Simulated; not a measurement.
## Magnetic state of Cr2CdS4 from several starts

Does Cr2CdS4 prefer parallel or opposed moments?

Main program and level: unnamed code; PBEsol with U = 3.5 eV on Cr d; plane-wave spin-polarised DFT, collinear, default PAW files, self-consistent single point.

## (1) The starting structure

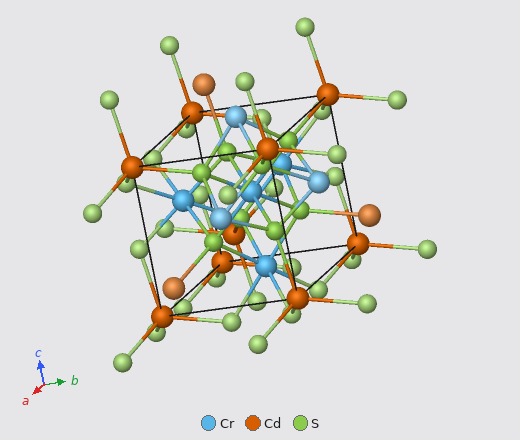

Start, viewed slightly off an axis; chromium blue, cadmium orange, sulfur green. Some periodic images of atoms are drawn too.

## (2) Start 1: ferro ++++

The first start has every moment pointing the same way.

File input.yaml:

```yaml
crystal:
  lattice:
    - [0.0, 5.1087, 5.1087]
    - [5.1087, 0.0, 5.1087]
    - [5.1087, 5.1087, 0.0]
  atoms:
    - { symbol: Cr, position: [0.625, 0.625, 0.625], spin: 3.0 }
    - { symbol: Cr, position: [0.125, 0.625, 0.625], spin: 3.0 }
    - { symbol: Cr, position: [0.625, 0.625, 0.125], spin: 3.0 }
    - { symbol: Cr, position: [0.625, 0.125, 0.625], spin: 3.0 }
    - { symbol: Cd, position: [0.0, 0.0, 0.0] }
    - { symbol: Cd, position: [0.25, 0.25, 0.25] }
    - { symbol: S, position: [0.3893, 0.3893, 0.3893] }
    - { symbol: S, position: [0.4179, 0.8607, 0.8607] }
    - { symbol: S, position: [0.3893, 0.3893, 0.8321] }
    - { symbol: S, position: [0.8607, 0.4179, 0.8607] }
    - { symbol: S, position: [0.8321, 0.3893, 0.3893] }
    - { symbol: S, position: [0.8607, 0.8607, 0.8607] }
    - { symbol: S, position: [0.3893, 0.8321, 0.3893] }
    - { symbol: S, position: [0.8607, 0.8607, 0.4179] }
magnetization:
  spin_polarized: true
kpoints:
  mp_grid: { grid: [6, 6, 6] }
hamiltonian:
  xc: pbesol
  hubbard:
    sites: [{ species: Cr, l: d, u_eff: 3.5 }]
    projectors: ortho-atomic
scf:
  occupations: { method: fermi_dirac, width: 0.1 }
checkpoint:
  write: ground.run
  compress: false
  write_wavefunctions: false
  write_every: 100000
```

Command:

```bash
dft run input.yaml --threads 4 --pin off --max-ram 15360MiB --backend cpu --events-out ev --progress --plain --runs-dir out
```

Numbers of over 12 decimals in the logs are rounded to 6 here.

Output:

```text
Engine: dft, aarch64-unknown-linux-gnu
Pseudopotentials: kind: paw
Pseudopotential: Cr, paw, valence charge 14, recommended cutoff 420 eV (normal), Cr.paw
Pseudopotential: Cd, paw, valence charge 20, recommended cutoff 420 eV (normal), Cd.paw
Pseudopotential: S, paw, valence charge 6, recommended cutoff 420 eV (normal), S.paw
Functional definition: PBEsol
  exchange = pbesol_x
  correlation = pbesol_c
Crystal: 14 atoms, lattice volume = 266.662 Å³
Basis set: ecut = 420 eV, 5161 PW (Γ)
Bands: 94, of which v1, the nominal top of the filled ones, is band 72 counted from 1 (71 counted from 0)
Symmetry: 48 space group operations
Space group: Fd-3m (ITA 227), of the structure as read, at distance tolerance 6.4e-5 Å
Magnetic group: BNS 227.128 (UNI 1630), of the structure as read, at distance tolerance 6.4e-5 Å
k-points: 16 of 216
Non-local potential: Cr, projectors of the file, l = 0: 3, l = 1: 2, l = 2: 3, l = 3: 1
Non-local potential: Cd, projectors of the file, l = 0: 3, l = 1: 2, l = 2: 2, l = 3: 1
Non-local potential: S, projectors of the file, l = 0: 2, l = 1: 2, l = 2: 2
PAW form: soft (Blöchl's): semilocal exchange-correlation on the pseudo side does not see the compensation charge
PAW frozen core: Cr, regenerated for the run's functional, and the local potential with it (the file was generated under x = pbe(κ = 0.804, μ = 0.219515), c = pbe(β = 0.066725))
PAW frozen core: Cd, regenerated for the run's functional, and the local potential with it (the file was generated under x = pbe(κ = 0.804, μ = 0.219515), c = pbe(β = 0.066725))
PAW frozen core: S, regenerated for the run's functional, and the local potential with it (the file was generated under x = pbe(κ = 0.804, μ = 0.219515), c = pbe(β = 0.066725))
PAW one-centre angular grid: Cr, 590 points (default); XC on 64 Gauss nodes
PAW one-centre angular grid: Cd, 590 points (default); XC on 64 Gauss nodes
PAW one-centre angular grid: S, 110 points (default); XC on 64 Gauss nodes
Initial density: superposition of atomic densities (chi_scale 0.1, normalization cell, long waves kept (reshape's long-wave potential 0.03 eV rms))
Starting moments: Σ|m| = 12 μB on 4 of 14 sites
Initial wavefunctions: pseudopotential atomic-orbital guess
Functional: x = pbesol(κ = 0.804, μ = 0.123457), c = pbesol(β = 0.046)
SCF iter   1: F=—  HF=-36843.399819 eV  |F-HF|=—  |Δ(HF+E_count)|=         —  Δρ=3.90e-2 (↑3.90e-2 ↓2.99e-2)  dr2=7.95e0  dr2_m=9.55e-1  M=12.000 μB ∫|m|=14.495 μB  β_m=1.00  ethr=3.10e-3  ⟨swp⟩=6.6  Hψ=11260  notcnv=0  defer=8
preconditioner: auto → Resta (q_TF=auto, 2.462 Å⁻¹)  ε∞=6.3  [insulator: Δε(μ)=0.652 eV  Ē_g=9.704 eV  σ=0.100 eV  W_gap=0.89  n_scr=64 (ndim 8)  ℏωp=22.3 eV  f_vac=0.001  D(μ)=0.19/eV (n_scr^D=0)  ε∞_Penn≈6.3]
spin=Collinear: Resta preconditioning applied to the charge; magnetization (m = ρ↑ − ρ↓) channel mixes plain (no charge-response kernel on spin).
SCF iter   2: F=—  HF=-36844.776517 eV  |F-HF|=—  |Δ(HF+E_count)|=    1.38e0  Δρ=1.70e-2 (↑1.34e-2 ↓1.70e-2)  dr2=1.57e0  dr2_m=1.41e-1  M=12.000 μB ∫|m|=15.658 μB  β_m=1.00  ethr=3.10e-3  ⟨swp⟩=2.0  Hψ=5426  notcnv=0  defer=267
SCF iter   3: F=—  HF=-36844.995504 eV  |F-HF|=—  |Δ(HF+E_count)|=   2.19e-1  Δρ=8.08e-3 (↑8.08e-3 ↓8.00e-3)  dr2=5.65e-1  dr2_m=5.58e-3  M=12.000 μB ∫|m|=15.855 μB  β_m=1.00  ethr=1.09e-3  ⟨swp⟩=2.4  Hψ=3490  notcnv=0  defer=267
SCF iter   4: F=—  HF=-36845.214948 eV  |F-HF|=—  |Δ(HF+E_count)|=   2.19e-1  Δρ=2.24e-3 (↑2.24e-3 ↓2.16e-3)  dr2=4.49e-2  dr2_m=2.03e-4  M=12.000 μB ∫|m|=15.854 μB  β_m=1.00  ethr=3.93e-4  ⟨swp⟩=2.4  Hψ=4526  notcnv=0  defer=267
SCF iter   5: F=—  HF=-36845.419914 eV  |F-HF|=—  |Δ(HF+E_count)|=   2.05e-1  Δρ=1.08e-3 (↑1.08e-3 ↓8.45e-4)  dr2=8.55e-3  dr2_m=7.68e-4  M=12.000 μB ∫|m|=15.758 μB  β_m=0.30  ethr=3.12e-5  ⟨swp⟩=2.2  Hψ=5346  notcnv=0  defer=273
Mixer restart at iter 5: flushing history
spin-set hold released at iteration 5 (site moments contracting): the magnetisation degrees of freedom join the quasi-Newton model from the next iteration; the mixer history was flushed
SCF iter   6: F=—  HF=-36845.535247 eV  |F-HF|=—  |Δ(HF+E_count)|=   1.15e-1  Δρ=1.37e-3 (↑1.37e-3 ↓7.65e-4)  dr2=7.19e-3  dr2_m=1.86e-3  M=12.000 μB ∫|m|=15.672 μB  β_m=0.65  ethr=5.94e-6  ⟨swp⟩=2.0  Hψ=3490  notcnv=0  defer=272
SCF iter   7: F=—  HF=-36845.680030 eV  |F-HF|=—  |Δ(HF+E_count)|=   1.45e-1  Δρ=1.17e-3 (↑7.56e-4 ↓1.17e-3)  dr2=1.76e-3  dr2_m=1.82e-3  M=12.000 μB ∫|m|=15.368 μB  β_m=0.79  ethr=5.00e-6  ⟨swp⟩=2.5  Hψ=5372  notcnv=0  defer=272
SCF iter   8: F=—  HF=-36845.684559 eV  |F-HF|=—  |Δ(HF+E_count)|=   4.53e-3  Δρ=1.72e-3 (↑1.72e-3 ↓3.05e-4)  dr2=6.77e-3  dr2_m=2.38e-3  M=12.000 μB ∫|m|=15.256 μB  β_m=0.89  ethr=1.22e-6  ⟨swp⟩=2.0  Hψ=5286  notcnv=0  defer=270
SCF iter   9: F=—  HF=-36845.686003 eV  |F-HF|=—  |Δ(HF+E_count)|=   1.44e-3  Δρ=2.41e-4 (↑2.40e-4 ↓2.41e-4)  dr2=6.88e-4  dr2_m=6.75e-6  M=12.000 μB ∫|m|=15.169 μB  β_m=0.86  ethr=1.22e-6  ⟨swp⟩=2.1  Hψ=5054  notcnv=0  defer=271
SCF iter  10: F=—  HF=-36845.685936 eV  |F-HF|=—  |Δ(HF+E_count)|=   6.70e-5  Δρ=5.95e-5 (↑5.74e-5 ↓5.95e-5)  dr2=2.59e-5  dr2_m=3.33e-7  M=12.000 μB ∫|m|=15.146 μB  β_m=0.75  ethr=4.77e-7  ⟨swp⟩=2.5  Hψ=4668  notcnv=0  defer=273
SCF iter  11: F=—  HF=-36845.685929 eV  |F-HF|=—  |Δ(HF+E_count)|=   6.82e-6  Δρ=1.51e-5 (↑1.51e-5 ↓6.95e-6)  dr2=6.62e-7  dr2_m=1.10e-7  M=12.000 μB ∫|m|=15.142 μB  β_m=0.87  ethr=1.80e-8  ⟨swp⟩=2.0  Hψ=4810  notcnv=0  defer=276
SCF iter  12: F=—  HF=-36845.685930 eV  |F-HF|=—  |Δ(HF+E_count)|=   3.21e-7  Δρ=6.63e-6 (↑6.63e-6 ↓3.11e-6)  dr2=2.23e-7  dr2_m=1.10e-8  M=12.000 μB ∫|m|=15.141 μB  β_m=0.94  ethr=4.60e-10  ⟨swp⟩=2.0  Hψ=3767  notcnv=0  defer=276
SCF iter  13: F=-36845.685930 eV  HF=-36845.685930 eV  |F-HF|=7.81e-9  |Δ(HF+E_count)|=   5.05e-9  Δρ=1.31e-6 (↑1.31e-6 ↓7.47e-7)  dr2=1.35e-8  dr2_m=4.23e-10  M=12.000 μB ∫|m|=15.141 μB  ethr=6.94e-11  ⟨swp⟩=2.5  Hψ=5452  notcnv=0
SCF 1 converged in 13 iterations: F = -36845.685930 eV  dr2 = 1.35e-8
  greatest PAW one-centre occupation: 1.000 electrons in one spin orbital (limit 2), on the Cd atom at site 5 (counted from 0), in its partial waves of l = 0
SCF converged after 13 iterations
Magnetization: 12.0003 μB (78.0002 up, 65.9998 down)
Absolute magnetization: 15.1411 μB (∫|ρ↑−ρ↓|, with the PAW one-centre terms)
Spin contamination: 0.6547 ħ² per cell (⟨S²⟩ above its minimum at these occupations)
Per-site moments (μB) at R_I (Å): [(2.949864, 0.997049), (2.949864, 0.997049), (2.949864, 0.997049), (2.949864, 0.997049), (-0.00255955, 1.016895), (-0.00255955, 1.016895), (-0.149927, 0.997049), (-0.149927, 0.997049), (-0.149927, 0.997049), (-0.149927, 0.997049), (-0.149927, 0.997049), (-0.149927, 0.997049), (-0.149927, 0.997049), (-0.149927, 0.997049)]
Free energy (F): -36845.685930 eV
Harris-Foulkes:  -36845.685930 eV  (|F-HF|=7.81e-9)
Internal energy: -36845.683541 eV  (E = F + TS)
E sigma→0 (E₀):  -36845.684736 eV
Entropy (-TS):   -0.002388 eV (-0.171 meV/atom)
Fermi energy:    8.963475 eV
--- Per-component energies (eV) ---
  E_band       = -2043.963231
  E_kinetic    = 3230.944713
  E_local      = -16187.767921  (includes V_loc(G=0)·N_el)
  E_nonlocal   = 633.108104
  E_hartree    = 7112.655694
  E_xc         = -1671.841917
  E_vxc        = -1847.912568  (∫ρ·V_xc dr)
  E_hubbard    = 7.553455  (on-site DFT+U / exact-exchange correction)
  E_vhub       = -17.714345  (the Hubbard potential's part of the band-sum identity)
  E_paw        = -17376.651295  (= ΣΔE_a)
  E_vpaw       = -2079.924938  (= ΣTr[D̂ρ^β])
  E_aug_tail   = 0.001557  (compensation charges beyond the density's cutoff)
  E_ewald      = -12595.505444
  E_core_change = 1.819512  (= ΣΔE_core)
  E_smearing   = -0.002388  (= −TS)
  E_closure    = -0.000000  (closes the sum)
  Σ components = -36845.685930   (vs F -36845.685930, Δ=0.00e0)
Occupation matrices written to <dir>
```

Run time: 16 s. Hardware: 4 threads of Arm Neoverse V2, shared host; peak memory 1.3 GiB.

In the SCF lines HF is the Harris–Foulkes energy and dr2 the Hartree energy of the density residual, in eV; the loop may stop once dr2 is under the threshold and the program's other checks hold. Hψ counts applications of the Hamiltonian.

Site moment by atom:

```
atom  site moment (μB)
 Cr1              2.95
 Cr2              2.95
 Cr3              2.95
 Cr4              2.95
 Cd5              0.00
 Cd6              0.00
  S7             -0.15
  S8             -0.15
  S9             -0.15
 S10             -0.15
 S11             -0.15
 S12             -0.15
 S13             -0.15
 S14             -0.15
```

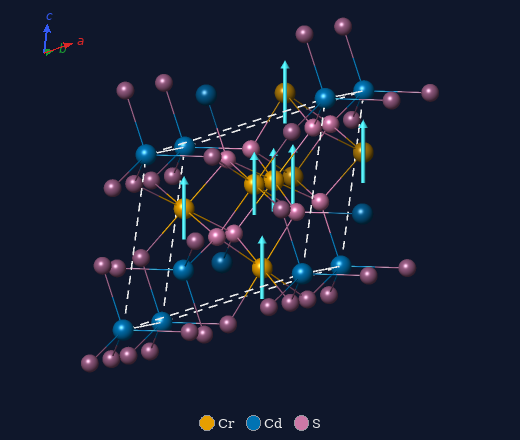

Site moment as arrows, the longest 2.95 μB. Up and down stand for the sign. Arrows give size and sign along the axis of quantisation, drawn up and down the page. Some periodic images of atoms are drawn too.

The run ends ferromagnetic, with moments up to 2.95 μB.

## (3) Run 2 (antiferro ++−−)

Now an order with opposed moments, at the same cutoff and smearing.

The shells start from the occupation matrices of the lowest run so far, in the hope that the orders share one orbital state.

File input.yaml:

```yaml
crystal:
  lattice:
    - [0.0, 5.1087, 5.1087]
    - [5.1087, 0.0, 5.1087]
    - [5.1087, 5.1087, 0.0]
  atoms:
    - { symbol: Cr, position: [0.625, 0.625, 0.625], spin: 3.0 }
    - { symbol: Cr, position: [0.125, 0.625, 0.625], spin: 3.0 }
    - { symbol: Cr, position: [0.625, 0.625, 0.125], spin: -3.0 }
    - { symbol: Cr, position: [0.625, 0.125, 0.625], spin: -3.0 }
    - { symbol: Cd, position: [0.0, 0.0, 0.0] }
    - { symbol: Cd, position: [0.25, 0.25, 0.25] }
    - { symbol: S, position: [0.3893, 0.3893, 0.3893] }
    - { symbol: S, position: [0.4179, 0.8607, 0.8607] }
    - { symbol: S, position: [0.3893, 0.3893, 0.8321] }
    - { symbol: S, position: [0.8607, 0.4179, 0.8607] }
    - { symbol: S, position: [0.8321, 0.3893, 0.3893] }
    - { symbol: S, position: [0.8607, 0.8607, 0.8607] }
    - { symbol: S, position: [0.3893, 0.8321, 0.3893] }
    - { symbol: S, position: [0.8607, 0.8607, 0.4179] }
magnetization:
  spin_polarized: true
kpoints:
  mp_grid: { grid: [6, 6, 6] }
hamiltonian:
  xc: pbesol
  hubbard:
    occupation_matrices:
      a0_more:
        matrix:
          - [0.5274, 0.0003, 0.0003, 0.0, 0.0006]
          - [0.0003, 0.9855, -0.0015, 0.0005, 0.0015]
          - [0.0003, -0.0015, 0.9855, -0.0005, 0.0015]
          - [0.0, 0.0005, -0.0005, 0.5274, 0.0]
          - [0.0006, 0.0015, 0.0015, 0.0, 0.9855]
      a0_less:
        matrix:
          - [0.255, -0.0028, -0.0028, 0.0, -0.0057]
          - [-0.0028, 0.0558, 0.0011, -0.0049, -0.0011]
          - [-0.0028, 0.0011, 0.0558, 0.0049, -0.0011]
          - [0.0, -0.0049, 0.0049, 0.255, 0.0]
          - [-0.0057, -0.0011, -0.0011, 0.0, 0.0558]
      a1_more:
        matrix:
          - [0.5274, -0.0003, 0.0003, 0.0, -0.0006]
          - [-0.0003, 0.9855, 0.0015, -0.0005, 0.0015]
          - [0.0003, 0.0015, 0.9855, -0.0005, -0.0015]
          - [0.0, -0.0005, -0.0005, 0.5274, 0.0]
          - [-0.0006, 0.0015, -0.0015, 0.0, 0.9855]
      a1_less:
        matrix:
          - [0.255, 0.0028, -0.0028, 0.0, 0.0057]
          - [0.0028, 0.0558, -0.0011, 0.0049, -0.0011]
          - [-0.0028, -0.0011, 0.0558, 0.0049, 0.0011]
          - [0.0, 0.0049, 0.0049, 0.255, 0.0]
          - [0.0057, -0.0011, 0.0011, 0.0, 0.0558]
      a2_more:
        matrix:
          - [0.5274, -0.0003, -0.0003, 0.0, 0.0006]
          - [-0.0003, 0.9855, -0.0015, -0.0005, -0.0015]
          - [-0.0003, -0.0015, 0.9855, 0.0005, -0.0015]
          - [0.0, -0.0005, 0.0005, 0.5274, 0.0]
          - [0.0006, -0.0015, -0.0015, 0.0, 0.9855]
      a2_less:
        matrix:
          - [0.255, 0.0028, 0.0028, 0.0, -0.0057]
          - [0.0028, 0.0558, 0.0011, 0.0049, 0.0011]
          - [0.0028, 0.0011, 0.0558, -0.0049, 0.0011]
          - [0.0, 0.0049, -0.0049, 0.255, 0.0]
          - [-0.0057, 0.0011, 0.0011, 0.0, 0.0558]
      a3_more:
        matrix:
          - [0.5274, 0.0003, -0.0003, 0.0, -0.0006]
          - [0.0003, 0.9855, 0.0015, 0.0005, -0.0015]
          - [-0.0003, 0.0015, 0.9855, 0.0005, 0.0015]
          - [0.0, 0.0005, 0.0005, 0.5274, 0.0]
          - [-0.0006, -0.0015, 0.0015, 0.0, 0.9855]
      a3_less:
        matrix:
          - [0.255, -0.0028, 0.0028, 0.0, 0.0057]
          - [-0.0028, 0.0558, -0.0011, -0.0049, 0.0011]
          - [0.0028, -0.0011, 0.0558, -0.0049, -0.0011]
          - [0.0, -0.0049, -0.0049, 0.255, 0.0]
          - [0.0057, 0.0011, -0.0011, 0.0, 0.0558]
    sites:
      - { site: 0, l: d, u_eff: 3.5, starting_ns: [{ spin: up, occupation_matrix: a0_more }, { spin: down, occupation_matrix: a0_less }] }
      - { site: 1, l: d, u_eff: 3.5, starting_ns: [{ spin: up, occupation_matrix: a1_more }, { spin: down, occupation_matrix: a1_less }] }
      - { site: 2, l: d, u_eff: 3.5, starting_ns: [{ spin: up, occupation_matrix: a2_less }, { spin: down, occupation_matrix: a2_more }] }
      - { site: 3, l: d, u_eff: 3.5, starting_ns: [{ spin: up, occupation_matrix: a3_less }, { spin: down, occupation_matrix: a3_more }] }
    projectors: ortho-atomic
scf:
  occupations: { method: fermi_dirac, width: 0.1 }
  lower_state_search: "off"
checkpoint:
  write: ground.run
  compress: false
  write_wavefunctions: false
  write_every: 100000
```

Output:

```text
Warning: crystal.symmetry: narrowed to the stabiliser of the occupation matrices — unitary ops 8 → 4, anti-unitary 8 → 4; lowered by the specified shells (site 0, l: d), (site 1, l: d), (site 2, l: d), (site 3, l: d); largest admitted image defect 4.4e-16, smallest excluded 5.6e-5 — at a rounding scale rather than a splitting's, so precision (not physics) most likely lowered the group: (i) a fixed point transcribed at too few decimals — re-emit the block at full precision (to 7 decimals or more, rounded to nearest) from a symmetrised source (a converged report's `n_mat` / `n_mat_spinor`) (of a frozen-density pass: [rest of the remark cut]
[...]
Crystal: 14 atoms, lattice volume = 266.662 Å³
Basis set: ecut = 420 eV, 5161 PW (Γ)
Bands: 94, of which v1, the nominal top of the filled ones, is band 72 counted from 1 (71 counted from 0)
Symmetry: 4 space group operations
k-points: 68 of 216
[...]
Starting moments: Σ|m| = 12 μB on 4 of 14 sites
[...]
SCF iter   1: F=—  HF=-36845.724020 eV  |F-HF|=—  |Δ(HF+E_count)|=         —  Δρ=4.11e-2 (↑4.11e-2 ↓4.11e-2)  dr2=1.20e1  dr2_m=1.30e0  M=0.000 μB ∫|m|=13.244 μB  β_m=1.00  ethr=3.10e-3  ⟨swp⟩=6.1  Hψ=47954  notcnv=0  defer=113
[...]
SCF iter  13: F=-36845.431693 eV  HF=-36845.431693 eV  |F-HF|=9.46e-10  |Δ(HF+E_count)|=   3.37e-7  Δρ=2.53e-6 (↑2.53e-6 ↓2.51e-6)  dr2=3.29e-8  dr2_m=7.97e-9  M=0.000 μB ∫|m|=14.367 μB  ethr=6.94e-11  ⟨swp⟩=2.0  Hψ=35759  notcnv=0
SCF 1 converged in 13 iterations: F = -36845.431693 eV  dr2 = 3.29e-8
[...]
SCF converged after 13 iterations
Magnetization: 0.0000 μB (72.0000 up, 72.0000 down)
Absolute magnetization: 14.3706 μB (∫|ρ↑−ρ↓|, with the PAW one-centre terms)
[...]
Per-site moments (μB) at R_I (Å): [(2.885655, 0.997049), (2.885655, 0.997049), (-2.885655, 0.997049), (-2.885655, 0.997049), (-2.6447575332596063e-8, 1.016895), (-2.64475751708427e-8, 1.016895), (0.045492, 0.997049), (0.045492, 0.997049), (-0.045493, 0.997049), (-0.045493, 0.997049), (0.045492, 0.997049), (0.045492, 0.997049), (-0.045493, 0.997049), (-0.045493, 0.997049)]
Free energy (F): -36845.431693 eV
[...]
Internal energy: -36845.430042 eV  (E = F + TS)
E sigma→0 (E₀):  -36845.430868 eV
Entropy (-TS):   -0.001652 eV (-0.118 meV/atom)
Fermi energy:    8.944899 eV
[...]
--- Specified on-site occupations, and those of the state reported ---
  electrons in the specified blocks: 18.7548 specified, 18.7339 found
  site 0 (l=d) ↑: largest change of an orbital's occupation 0.0308; electrons 4.0113 specified, 3.9781 found; spectral distance 0.0301
[...]
site 2 (l=d) ↓: largest change of an orbital's occupation 0.0308; electrons 4.0113 specified, 3.9781 found; spectral distance 0.0301
[...]
Occupation matrices written to <dir>
```

It took 64 s on 4 threads; peak memory 2.9 GiB; 4.2 min of CPU time.

Site moment by atom:

```csv
atom,site moment (μB)
Cr1,2.89
Cr2,2.89
Cr3,-2.89
Cr4,-2.89
Cd5,0.00
Cd6,0.00
S7,0.05
S8,0.05
S9,-0.05
S10,-0.05
S11,0.05
S12,0.05
S13,-0.05
S14,-0.05
```

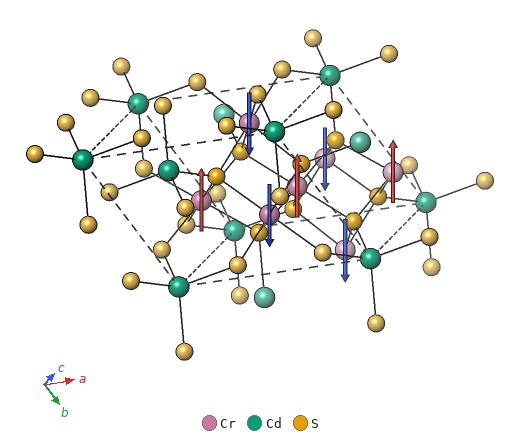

Site moment as arrows, the longest 2.89 μB. Up and down stand for the sign. Arrows give size and sign along the axis of quantisation, drawn up and down the page. The two directions have two colours. Some periodic images of atoms are drawn too.

The run ends antiferromagnetic, with moments up to 2.89 μB, 18.2 meV an atom above the first run in free energy.

(Part 1 of 2 ends here.)

[Logs and program files are shortened in this print: banners, set-up blocks, solver, clock and traceback lines can be left out without a mark of their own.]

[Logs are printed without paths, hosts, clocks, repeated set-up lines and the standing remarks that a program may print on its own settings, such as how far it seeks lower states.]

[Hosts, paths, dates, database ids (printed as entryN), source tags and the programs' standing remarks are cut or masked in the printed files.]

[Where a cell is said to come from a database of computed structures, the database is the Materials Project.]
